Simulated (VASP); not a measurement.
```
Cd S
1.0
     4.26117    0.00000    0.00000
    -2.13058    3.69028    0.00000
     0.00000    0.00000    5.80417
Cd S
1 1
Direct
  0.00000 0.00000 0.44269
  0.66667 0.33333 0.43431
```

Space group P3m1; a structure from a database of computed crystals, not necessarily the ambient phase.

The calculation used VASP, VASP Kohn-Sham DFT of a periodic cell, PBEsol, VASP PAW PBE potentials, recommended.

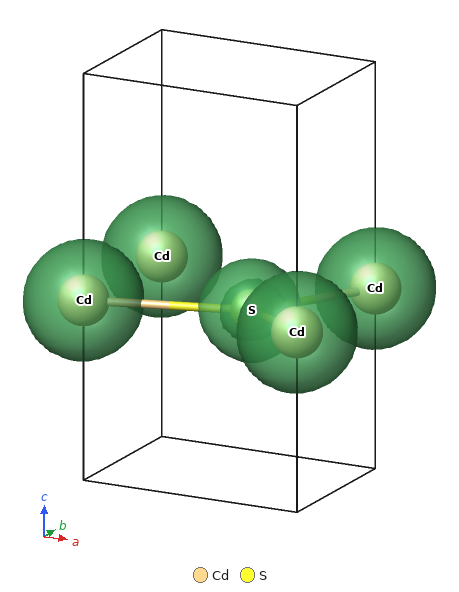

CdS. Isosurface of the valence electron density at 1 e/Å³ (green), seen slightly off an axis. Sticks mark near contacts.

Core electrons are frozen (PAW), and the valence fields are smoothed inside the atomic spheres.

Which contacts does the surface bridge?

Answer. At this value the density breaks into separate islands; it holds about 50 % of the electrons treated as valence. It bridges none of the near contacts. It is pinched off along the shortest Cd–S (2.46 Å) contacts. On the grid the lowest density along these lines, outside the cores, is 0.46 e/Å³ (Cd–S, 2.46 Å).

The VASP run behind this (2 atoms in its input) needed 14 s of wall time on one MPI rank of Intel Xeon 6975P-C (Granite Rapids). The command was `mpirun -np 1 vasp_std > vasp.out`. The host was shared with other jobs.
